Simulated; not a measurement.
# The band structure of GaN

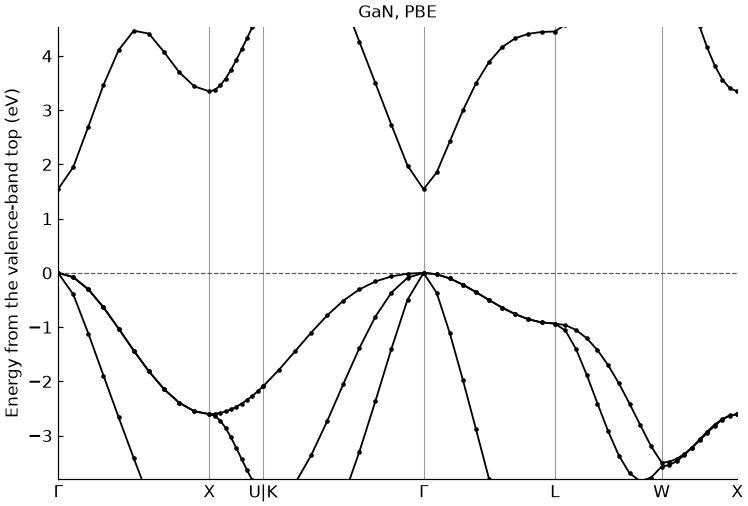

GaN (space group F4̄3m, No. 216), with a = 4.549 Å. The plot shows bands computed with PBE (a plane-wave cutoff of 420 eV and 8 × 8 × 8 k-points). Dots are the computed points. Zero is the top of the valence band.

Both band edges lie at Γ on this path. The smallest gap on the path, 1.54 eV, is a vertical one to within 0.01 eV. Gaps from PBE tend to fall short of measured ones, often by a third or more.

Measured cost: 8.8 s on 1 × NVIDIA H100 80GB HBM3 (shared by up to 6 runs) with 3 threads of AMD EPYC 7R13 (Zen 3), shared host (SCF and bands, PBE, GaN, 2 atoms, k-mesh 8×8×8, cutoff 420 eV).
